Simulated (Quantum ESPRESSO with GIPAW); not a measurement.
# ¹⁹F shift of NaF, calculated and measured

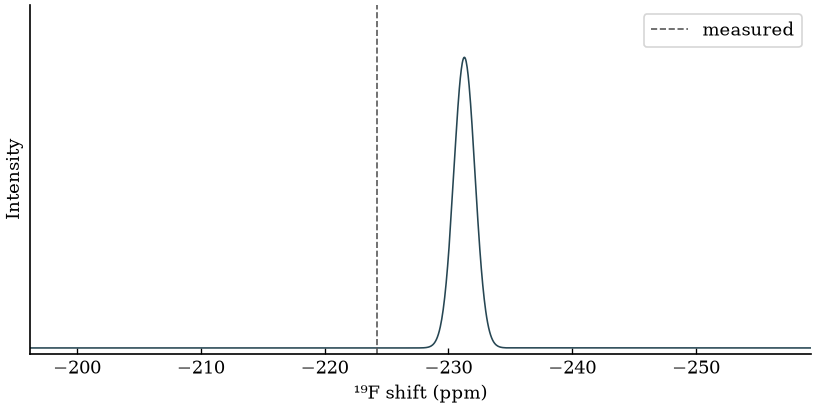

Villiaumite (NaF), cubic, space group Fm3̄m (No. 225). Shieldings were computed by the GIPAW method with PBE in Quantum ESPRESSO, with the atoms as given. Shifts (zero: CFCl₃) follow from the shieldings by a line fitted to 6 measured values of other solids, which scatter about it by 6.6 ppm. The spectrum is drawn from the tensors for spinning at 30 kHz in 18.8 T, with lines 2.0 ppm wide; couplings between nuclei are left out.

All F atoms are equivalent, each with six Na at 2.32 Å.

Measured shift (dashed): −224.2 ppm, in “NMR parameters in alkali, alkaline earth and rare earth fluorides from first principle calculations” (2011, arXiv:1105.1645). The calculation misses it by 7.1 ppm.

Wall times in the study that this comes from, which may hold more runs than are used here (PBE, NaF, 2 atoms, k-mesh 6×6×6, cutoff 75 Ry), all on 4 MPI ranks of Arm Neoverse V1, shared host:

| program | run | wall time |
| --- | --- | --- |
| Quantum ESPRESSO's pw.x | SCF | 4.3 s |
| Quantum ESPRESSO's gipaw.x | NMR shieldings | 31 s |

Each time is that of one step. Some steps read the files of earlier runs, which need not all be listed here.

[This study's Quantum ESPRESSO runs used a patched development version (8.0dev).]
